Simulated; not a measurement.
## Sr2RuO4: which magnetic order is lowest

Does Sr2RuO4 prefer parallel or opposed moments?

Program: an electronic-structure code. Level of theory: PBEsol with U = 1.6 eV on Ru d; plane-wave spin-polarised DFT, collinear, default PAW files, self-consistent single point. Results are calculated unless marked as measured.

## (1) The starting structure

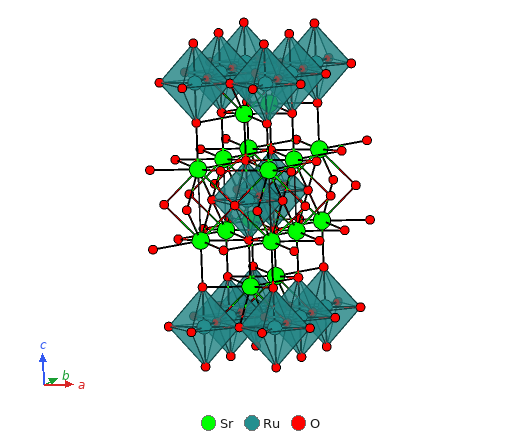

The starting structure, seen slightly off an axis (strontium green, ruthenium teal, oxygen red). 1×2×1 cells are drawn. This picture shows the conventional cell, with its axes. Some periodic images of atoms are drawn too.

## (2) Start 1: ferro +

The first start has every moment pointing the same way.

Contents of input.yaml:

```yaml
crystal:
  lattice:
    - [-1.9355, 1.9355, 6.351]
    - [1.9355, -1.9355, 6.351]
    - [1.9355, 1.9355, -6.351]
  atoms:
    - { symbol: Sr, position: [0.3538, 0.3538, 0.0] }
    - { symbol: Sr, position: [0.6462, 0.6462, 0.0] }
    - { symbol: Ru, position: [0.0, 0.0, 0.0], spin: 2.0 }
    - { symbol: O, position: [0.5, 0.0, 0.5] }
    - { symbol: O, position: [0.0, 0.5, 0.5] }
    - { symbol: O, position: [0.163, 0.163, 0.0] }
    - { symbol: O, position: [0.837, 0.837, 0.0] }
magnetization:
  spin_polarized: true
kpoints:
  mp_grid: { grid: [12, 12, 12] }
hamiltonian:
  xc: pbesol
  hubbard:
    sites: [{ species: Ru, l: d, u_eff: 1.6 }]
    projectors: ortho-atomic
scf:
  occupations: { method: fermi_dirac, width: 0.05 }
checkpoint:
  write: ground.run
  compress: false
  write_wavefunctions: false
  write_every: 100000
```

On the command line:

```
$ dft run input.yaml --threads 4 --pin off --max-ram 8192MiB --backend cpu --events-out ev --progress --plain --runs-dir out
```

Numbers of over 12 decimals in the logs are rounded to 6 here.

Log:

```text
basis.fft_grid_basis auto: the FFT boxes are laid along the combinations [[1, 0, 1], [0, 1, 1], [0, 0, 1]] of the cell's own vectors, 3.871, 3.871 and 6.916 Å long. The dense box has 27×27×48 points. Along the cell's own vectors, as sized, it would have 48×48×48, 3.16 times as many. Of the 16 symmetry operations that the crystal satisfies within crystal.symmetry.tolerance (time reversal apart; of a slab, those that k [...]
Engine: dft, aarch64-unknown-linux-gnu
Pseudopotentials: kind: paw
Pseudopotential: Sr, paw, valence charge 10, recommended cutoff 420 eV (normal), Sr.paw
Pseudopotential: Ru, paw, valence charge 16, recommended cutoff 420 eV (normal), Ru.paw
Pseudopotential: O, paw, valence charge 6, recommended cutoff 420 eV (normal), O.paw
Functional definition: PBEsol
  exchange = pbesol_x
  correlation = pbesol_c
Crystal: 7 atoms, lattice volume = 95.167 Å³
Basis set: ecut = 420 eV, 1905 PW (Γ), FFT grids on a1+a3, a2+a3, a3
Bands: 38, of which v1, the nominal top of the filled ones, is band 30 counted from 1 (29 counted from 0)
Symmetry: 16 space group operations
Space group: I4/mmm (ITA 139), of the structure as read, at distance tolerance 4.6e-5 Å
Magnetic group: BNS 139.531 (UNI 1191), of the structure as read, at distance tolerance 4.6e-5 Å
k-points: 163 of 1728
Non-local potential: Sr, projectors of the file, l = 0: 3, l = 1: 2, l = 2: 2
Non-local potential: Ru, projectors of the file, l = 0: 3, l = 1: 2, l = 2: 2, l = 3: 1
Non-local potential: O, projectors of the file, l = 0: 2, l = 1: 2, l = 2: 1
PAW form: soft (Blöchl's): semilocal exchange-correlation on the pseudo side does not see the compensation charge
PAW frozen core: Sr, regenerated for the run's functional, and the local potential with it (the file was generated under x = pbe(κ = 0.804, μ = 0.219515), c = pbe(β = 0.066725))
PAW frozen core: Ru, regenerated for the run's functional, and the local potential with it (the file was generated under x = pbe(κ = 0.804, μ = 0.219515), c = pbe(β = 0.066725))
PAW frozen core: O, regenerated for the run's functional, and the local potential with it (the file was generated under x = pbe(κ = 0.804, μ = 0.219515), c = pbe(β = 0.066725))
PAW one-centre angular grid: Sr, 110 points (default); XC on 64 Gauss nodes
PAW one-centre angular grid: Ru, 590 points (default); XC on 64 Gauss nodes
PAW one-centre angular grid: O, 110 points (default); XC on 64 Gauss nodes
Initial density: superposition of atomic densities (chi_scale 0.1, normalization cell, long waves kept (reshape's long-wave potential 0.26 eV rms))
Starting moments: Σ|m| = 2 μB on 1 of 7 sites
Initial wavefunctions: pseudopotential atomic-orbital guess
Functional: x = pbesol(κ = 0.804, μ = 0.123457), c = pbesol(β = 0.046)
SCF iter   1: F=—  HF=-15059.454346 eV  |F-HF|=—  |Δ(HF+E_count)|=         —  Δρ=1.25e-1 (↑1.25e-1 ↓7.44e-2)  dr2=1.15e2  dr2_m=8.46e-1  M=1.143 μB ∫|m|=1.303 μB  β_m=0.30  ethr=3.10e-3  ⟨swp⟩=9.9  Hψ=66239  notcnv=0  defer=1
preconditioner: auto → Kerker (q_TF=auto, 2.526 Å⁻¹)  [metal: Δε(μ)=0.001 eV  Ē_g=13.687 eV  σ=0.050 eV  W_gap=0.00  n_scr=32 (ndim 8)  ℏωp=26.4 eV  f_vac=0.000  D(μ)=5.39/eV (n_scr^D=50)]
spin=Collinear: Kerker preconditioning applied to the charge; magnetization (m = ρ↑ − ρ↓) channel mixes plain (no charge-response kernel on spin).
SCF iter   2: F=—  HF=-15050.151885 eV  |F-HF|=—  |Δ(HF+E_count)|=    9.30e0  Δρ=4.37e-2 (↑4.37e-2 ↓3.34e-2)  dr2=1.08e1  dr2_m=2.17e-1  M=1.512 μB ∫|m|=1.604 μB  β_m=0.30  ethr=3.10e-3  ⟨swp⟩=3.6  Hψ=30054  notcnv=0  defer=414
SCF iter   3: F=—  HF=-15048.973336 eV  |F-HF|=—  |Δ(HF+E_count)|=    1.18e0  Δρ=2.76e-2 (↑2.76e-2 ↓2.29e-2)  dr2=4.59e0  dr2_m=1.27e-1  M=1.564 μB ∫|m|=1.645 μB  β_m=1.00  ethr=3.10e-3  ⟨swp⟩=3.9  Hψ=22826  notcnv=0  defer=560
SCF iter   4: F=—  HF=-15048.073968 eV  |F-HF|=—  |Δ(HF+E_count)|=   8.99e-1  Δρ=1.27e-2 (↑1.27e-2 ↓1.06e-2)  dr2=8.76e-1  dr2_m=1.04e-2  M=1.666 μB ∫|m|=1.731 μB  β_m=1.00  ethr=3.10e-3  ⟨swp⟩=4.5  Hψ=26528  notcnv=0  defer=609
SCF iter   5: F=—  HF=-15047.900623 eV  |F-HF|=—  |Δ(HF+E_count)|=   1.73e-1  Δρ=8.86e-3 (↑8.86e-3 ↓8.04e-3)  dr2=1.89e-1  dr2_m=2.04e-3  M=1.739 μB ∫|m|=1.787 μB  β_m=1.00  ethr=1.46e-3  ⟨swp⟩=4.0  Hψ=26677  notcnv=0  defer=821
SCF iter   6: F=—  HF=-15047.911805 eV  |F-HF|=—  |Δ(HF+E_count)|=   1.12e-2  Δρ=3.67e-3 (↑3.67e-3 ↓3.20e-3)  dr2=1.49e-1  dr2_m=2.07e-4  M=1.725 μB ∫|m|=1.770 μB  β_m=0.30  ethr=3.15e-4  ⟨swp⟩=3.1  Hψ=18990  notcnv=0  defer=829
SCF iter   7: F=—  HF=-15047.906589 eV  |F-HF|=—  |Δ(HF+E_count)|=   5.22e-3  Δρ=2.70e-3 (↑2.70e-3 ↓2.53e-3)  dr2=6.62e-2  dr2_m=2.67e-4  M=1.740 μB ∫|m|=1.780 μB  β_m=0.30  ethr=2.48e-4  ⟨swp⟩=2.3  Hψ=14170  notcnv=0  defer=820
Mixer restart at iter 7: flushing history
spin-set hold released at iteration 7 (site moments contracting): the magnetisation degrees of freedom join the quasi-Newton model from the next iteration; the mixer history was flushed
SCF iter   8: F=—  HF=-15047.909762 eV  |F-HF|=—  |Δ(HF+E_count)|=   3.17e-3  Δρ=1.86e-3 (↑1.82e-3 ↓1.86e-3)  dr2=4.20e-2  dr2_m=3.42e-4  M=1.750 μB ∫|m|=1.787 μB  β_m=0.65  ethr=1.10e-4  ⟨swp⟩=1.5  Hψ=13606  notcnv=0  defer=814
SCF iter   9: F=—  HF=-15047.912063 eV  |F-HF|=—  |Δ(HF+E_count)|=   2.30e-3  Δρ=9.74e-4 (↑9.74e-4 ↓6.94e-4)  dr2=9.35e-3  dr2_m=1.87e-4  M=1.775 μB ∫|m|=1.805 μB  β_m=0.82  ethr=6.99e-5  ⟨swp⟩=2.3  Hψ=15897  notcnv=0  defer=813
[...]
SCF 1 converged in 17 iterations: F = -15047.910322 eV  dr2 = 2.48e-9
  greatest PAW one-centre occupation: 0.999 electrons in one spin orbital (limit 2), on the Ru atom at site 2 (counted from 0), in its partial waves of l = 0
Symmetry: 4 space group operations
k-points: 476 of 1728
Initial density: read from a saved state, or passed on in memory by an earlier SCF of this step, an earlier step, the calling program or the single point that the run made first
Starting moments: Σ|m| = 2 μB on 1 of 7 sites; this step starts from the density that it was given
[...]
preconditioner: auto → Kerker (q_TF=auto, 2.526 Å⁻¹)  [metal: Δε(μ)=0.001 eV  Ē_g=13.582 eV  σ=0.050 eV  W_gap=0.00  n_scr=32 (ndim 8)  ℏωp=26.4 eV  f_vac=0.015  D(μ)=1.99/eV (n_scr^D=10)]
spin=Collinear: Kerker preconditioning applied to the charge; magnetization (m = ρ↑ − ρ↓) channel mixes plain (no charge-response kernel on spin).
[...]
SCF iter   8: F=—  HF=-15047.609957 eV  |F-HF|=—  |Δ(HF+E_count)|=   3.24e-6  Δρ=1.77e-5 (↑1.20e-5 ↓1.77e-5)  dr2=6.95e-7  dr2_m=4.46e-8  M=1.643 μB ∫|m|=1.672 μB  β_m=0.88  ethr=3.00e-8  ⟨swp⟩=1.0  Hψ=93353  notcnv=0
SCF iter   9: F=—  HF=-15047.609957 eV  |F-HF|=—  |Δ(HF+E_count)|=   1.74e-8  Δρ=3.77e-6 (↑3.50e-6 ↓3.77e-6)  dr2=5.39e-8  dr2_m=2.02e-9  M=1.642 μB ∫|m|=1.671 μB  β_m=0.88  ethr=1.67e-10  ⟨swp⟩=2.0  Hψ=99592  notcnv=0
Mixer restart at iter 9: flushing history
SCF iter  10: F=—  HF=-15047.610087 eV  |F-HF|=—  |Δ(HF+E_count)|=         —  Δρ=1.39e-5 (↑1.19e-5 ↓1.39e-5)  dr2=5.98e-7  dr2_m=5.44e-9  M=1.643 μB ∫|m|=1.671 μB  β_m=0.88  ethr=8.99e-11  ⟨swp⟩=3.0  Hψ=77700  notcnv=0
SCF iter  11: F=—  HF=-15047.840125 eV  |F-HF|=—  |Δ(HF+E_count)|=   2.30e-1  Δρ=8.19e-3 (↑7.06e-4 ↓8.19e-3)  dr2=2.09e-2  dr2_m=1.55e-2  M=1.680 μB ∫|m|=1.707 μB  β_m=0.07  ethr=8.99e-11  ⟨swp⟩=1.0  Hψ=150609  notcnv=0
SCF iter  12: F=—  HF=-15047.845490 eV  |F-HF|=—  |Δ(HF+E_count)|=   5.37e-3  Δρ=7.93e-3 (↑7.51e-4 ↓7.93e-3)  dr2=1.91e-2  dr2_m=1.48e-2  M=1.684 μB ∫|m|=1.711 μB  β_m=0.06  ethr=8.99e-11  ⟨swp⟩=1.5  Hψ=157177  notcnv=0
SCF iter  13: F=—  HF=-15047.847929 eV  |F-HF|=—  |Δ(HF+E_count)|=   2.44e-3  Δρ=7.06e-3 (↑7.52e-4 ↓7.06e-3)  dr2=1.54e-2  dr2_m=1.20e-2  M=1.692 μB ∫|m|=1.719 μB  β_m=0.08  ethr=8.99e-11  ⟨swp⟩=1.0  Hψ=162444  notcnv=0
SCF iter  14: F=—  HF=-15047.854835 eV  |F-HF|=—  |Δ(HF+E_count)|=   6.91e-3  Δρ=5.40e-3 (↑1.02e-3 ↓5.40e-3)  dr2=7.75e-3  dr2_m=7.81e-3  M=1.710 μB ∫|m|=1.737 μB  β_m=0.22  ethr=8.99e-11  ⟨swp⟩=1.0  Hψ=178312  notcnv=0
SCF iter  15: F=—  HF=-15047.875430 eV  |F-HF|=—  |Δ(HF+E_count)|=   2.06e-2  Δρ=3.50e-3 (↑7.44e-4 ↓3.50e-3)  dr2=3.38e-3  dr2_m=3.23e-3  M=1.750 μB ∫|m|=1.777 μB  β_m=0.39  ethr=8.99e-11  ⟨swp⟩=1.0  Hψ=181974  notcnv=0
SCF iter  16: F=—  HF=-15047.904157 eV  |F-HF|=—  |Δ(HF+E_count)|=   2.87e-2  Δρ=1.83e-3 (↑2.86e-4 ↓1.83e-3)  dr2=1.18e-3  dr2_m=8.71e-4  M=1.805 μB ∫|m|=1.833 μB  β_m=0.80  ethr=8.99e-11  ⟨swp⟩=1.0  Hψ=197365  notcnv=0
SCF converged after 17 iterations
Magnetization: 1.8271 μB (30.9135 up, 29.0865 down)
Absolute magnetization: 1.8584 μB (∫|ρ↑−ρ↓|, with the PAW one-centre terms)
Spin contamination: 0.0051 ħ² per cell (⟨S²⟩ above its minimum at these occupations)
Per-site moments (μB) at R_I (Å): [(0.00348417, 0.999711), (0.00348417, 0.999711), (0.932301, 0.79839375), (0.193710, 0.79839375), (0.193710, 0.79839375), (0.034313, 0.854050725), (0.034313, 0.854051)]
Free energy (F): -15047.910322 eV
Harris-Foulkes:  -15047.910322 eV  (|F-HF|=1.46e-9)
Internal energy: -15047.891160 eV  (E = F + TS)
E sigma→0 (E₀):  -15047.900741 eV
Entropy (-TS):   -0.019161 eV (-2.737 meV/atom)
Fermi energy:    11.111069 eV
--- Per-component energies (eV) ---
  E_band       = -310.218170
  E_kinetic    = 1702.501098
  E_local      = -4962.897770  (includes V_loc(G=0)·N_el)
  E_nonlocal   = 945.751399
  E_hartree    = 1695.345403
  E_xc         = -825.385610
  E_vxc        = -937.370199  (∫ρ·V_xc dr)
  E_hubbard    = 1.409875  (on-site DFT+U / exact-exchange correction)
  E_vhub       = -2.312967  (the Hubbard potential's part of the band-sum identity)
  E_paw        = -9296.705906  (= ΣΔE_a)
  E_vpaw       = -446.588161  (= ΣTr[D̂ρ^β])
  E_aug_tail   = 0.009430  (compensation charges beyond the density's cutoff)
  E_ewald      = -4308.582222
  E_core_change = 0.663142  (= ΣΔE_core)
  E_smearing   = -0.019161  (= −TS)
  E_closure    = 0.000000  (closes the sum)
  Σ components = -15047.910322   (vs F -15047.910322, Δ=0.00e0)
Occupation matrices written to <dir>
```

The job ended after 2.6 min (4 threads of Arm Neoverse V2, shared host; peak memory 2.6 GiB; 10 min of CPU time).

Site moment by atom:

```
atom  site moment (μB)
 Sr1             0.003
 Sr2             0.003
 Ru3             0.932
  O4             0.194
  O5             0.194
  O6             0.034
  O7             0.034
```

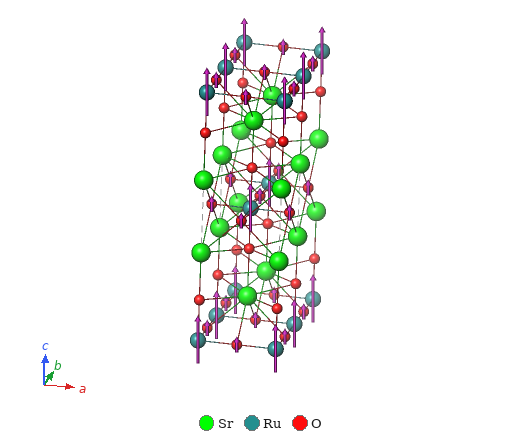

Site moment as arrows, the longest 0.932 μB. Up and down stand for the sign. Arrows give size and sign along the axis of quantisation, drawn up and down the page. Each arrow also spans its atom, so small moments look longer than they are. 1×2×1 conventional cells are drawn. Some periodic images of atoms are drawn too.

The run ends ferromagnetic, with moments up to 0.932 μB.

## (3) Run 2 (antiferro q=(0,0,1/2) +−)

Wavevectors q are in fractions of the reciprocal vectors of the first cell as typed.

Opposed moments come next; the k mesh has the same density, so that energies compare.

The shells start from the occupation matrices of the lowest run so far, in the hope that the orders share one orbital state.

The cell is doubled to 14 atoms to hold this order.

Contents of input.yaml:

```yaml
crystal:
  lattice:
    - [-1.9355, 1.9355, 6.351]
    - [1.9355, -1.9355, 6.351]
    - [3.871, 3.871, -12.702]
  atoms:
    - { symbol: Sr, position: [0.3538, 0.3538, 0.0] }
    - { symbol: Sr, position: [0.3538, 0.3538, 0.5] }
    - { symbol: Sr, position: [0.6462, 0.6462, 0.0] }
    - { symbol: Sr, position: [0.6462, 0.6462, 0.5] }
    - { symbol: Ru, position: [0.0, 0.0, 0.0], spin: 2.0 }
    - { symbol: Ru, position: [0.0, 0.0, 0.5], spin: -2.0 }
    - { symbol: O, position: [0.5, 0.0, 0.25] }
    - { symbol: O, position: [0.5, 0.0, 0.75] }
    - { symbol: O, position: [0.0, 0.5, 0.25] }
    - { symbol: O, position: [0.0, 0.5, 0.75] }
    - { symbol: O, position: [0.163, 0.163, 0.0] }
    - { symbol: O, position: [0.163, 0.163, 0.5] }
    - { symbol: O, position: [0.837, 0.837, 0.0] }
    - { symbol: O, position: [0.837, 0.837, 0.5] }
magnetization:
  spin_polarized: true
kpoints:
  mp_grid: { grid: [12, 12, 6] }
hamiltonian:
  xc: pbesol
  hubbard:
    occupation_matrices:
      a2_more:
        matrix:
          - [0.4598, 0.0, 0.0, 0.0, 0.0]
          - [0.0, 0.9822, 0.0, 0.0, 0.0]
          - [0.0, 0.0, 0.9822, 0.0, 0.0]
          - [0.0, 0.0, 0.0, 0.4079, 0.0]
          - [0.0, 0.0, 0.0, 0.0, 0.9598]
      a2_less:
        matrix:
          - [0.4247, 0.0, 0.0, 0.0, 0.0]
          - [0.0, 0.6213, 0.0, 0.0, 0.0]
          - [0.0, 0.0, 0.6213, 0.0, 0.0]
          - [0.0, 0.0, 0.0, 0.3915, 0.0]
          - [0.0, 0.0, 0.0, 0.0, 0.5653]
    sites:
      - { site: 4, l: d, u_eff: 1.6, starting_ns: [{ spin: up, occupation_matrix: a2_more }, { spin: down, occupation_matrix: a2_less }] }
      - { site: 5, l: d, u_eff: 1.6, starting_ns: [{ spin: up, occupation_matrix: a2_less }, { spin: down, occupation_matrix: a2_more }] }
    projectors: ortho-atomic
scf:
  occupations: { method: fermi_dirac, width: 0.05 }
  lower_state_search: "off"
checkpoint:
  write: ground.run
  compress: false
  write_wavefunctions: false
  write_every: 100000
```

Log:

```text
[...]
Crystal: 14 atoms, lattice volume = 190.335 Å³
Basis set: ecut = 420 eV, 3743 PW (Γ), FFT grids on a1+a2+a3, a2, −a1+a2
Bands: 76, of which v1, the nominal top of the filled ones, is band 60 counted from 1 (59 counted from 0)
Symmetry: 8 space group operations
[...]
k-points: 154 of 864
[...]
Starting moments: Σ|m| = 4 μB on 2 of 14 sites
Starting magnetic order: antiferromagnet; a translation exchanges its spin sublattices: spin-degenerate at every k-point
[...]
SCF iter   1: F=—  HF=-30119.420172 eV  |F-HF|=—  |Δ(HF+E_count)|=         —  Δρ=9.86e-2 (↑9.86e-2 ↓9.86e-2)  dr2=2.03e2  dr2_m=1.72e0  M=0.000 μB ∫|m|=2.412 μB  β_m=0.30  ethr=3.10e-3  ⟨swp⟩=10.9  Hψ=63899  notcnv=0  defer=110
[...]
SCF iter  23: F=-30095.765209 eV  HF=-30095.765209 eV  |F-HF|=2.91e-9  |Δ(HF+E_count)|=   5.72e-8  Δρ=9.84e-7 (↑9.84e-7 ↓9.84e-7)  dr2=4.76e-9  dr2_m=6.30e-10  M=0.000 μB ∫|m|=1.743 μB  ethr=9.64e-12  ⟨swp⟩=1.0  Hψ=41023  notcnv=0
SCF 1 converged in 23 iterations: F = -30095.765209 eV  dr2 = 4.76e-9
[...]
SCF converged after 23 iterations
Magnetization: 0.0000 μB (60.0000 up, 60.0000 down)
Absolute magnetization: 1.7441 μB (∫|ρ↑−ρ↓|, with the PAW one-centre terms)
[...]
Per-site moments (μB) at R_I (Å): [(-0.000314797, 0.999711), (0.000314797, 0.99971091), (-0.000314797, 0.999711), (0.000314797, 0.999711), (0.533038, 0.798394), (-0.533038, 0.79839375), (-1.1521251168681867e-17, 0.79839375), (9.936015142393013e-18, 0.798394), (1.1726190603867068e-17, 0.79839375), (-1.575256536432769e-17, 0.798394), (0.018309, 0.854050725), (-0.018309, 0.854051), (0.018309, 0.854051), (-0.018309, 0.854051)]
Free energy (F): -30095.765209 eV
[...]
Internal energy: -30095.708203 eV  (E = F + TS)
E sigma→0 (E₀):  -30095.736706 eV
Entropy (-TS):   -0.057007 eV (-4.072 meV/atom)
Fermi energy:    11.233428 eV
[...]
--- Specified on-site occupations, and those of the state reported ---
  electrons in the specified blocks: 12.8320 specified, 12.8930 found
  site 4 (l=d) ↓: largest change of an orbital's occupation 0.1545; electrons 2.6241 specified, 2.8749 found; spectral distance 0.2106
  site 5 (l=d) ↑: largest change of an orbital's occupation 0.1545; electrons 2.6241 specified, 2.8749 found; spectral distance 0.2106
[...]
Occupation matrices written to <dir>
```

Run time: 75 s. Hardware: 4 threads; peak memory 3 GiB.

Site moment by atom:

```
atom  site moment (μB)
 Sr1             0.000
 Sr2             0.000
 Sr3             0.000
 Sr4             0.000
 Ru5             0.533
 Ru6            -0.533
  O7             0.000
  O8             0.000
  O9             0.000
 O10             0.000
 O11             0.018
 O12            -0.018
 O13             0.018
 O14            -0.018
```

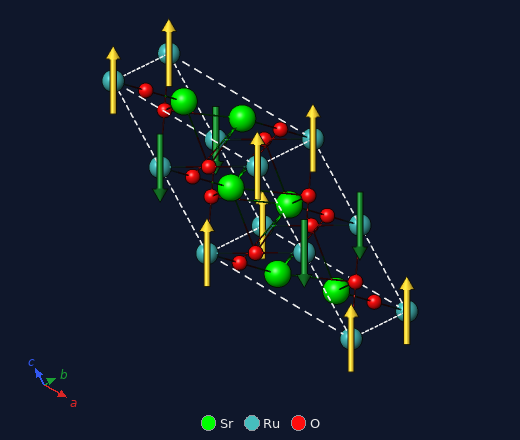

Site moment as arrows, the longest 0.533 μB. Up and down stand for the sign. Arrows give size and sign along the axis of quantisation, drawn up and down the page. The two directions have two colours. Some periodic images of atoms are drawn too.

The run ends antiferromagnetic, with moments up to 0.533 μB, 3.96 meV an atom above the first run in free energy.

(Part 1 of 2 ends here.)

[Logs and program files are shortened in this print: banners, set-up blocks, solver, clock and traceback lines can be left out without a mark of their own.]

[Logs are printed without paths, hosts, clocks, repeated set-up lines and the standing remarks that a program may print on its own settings, such as how far it seeks lower states.]

[Hosts, paths, dates, database ids (printed as entryN), source tags and the programs' standing remarks are cut or masked in the printed files.]

[Where a cell is said to come from a database of computed structures, the database is the Materials Project.]
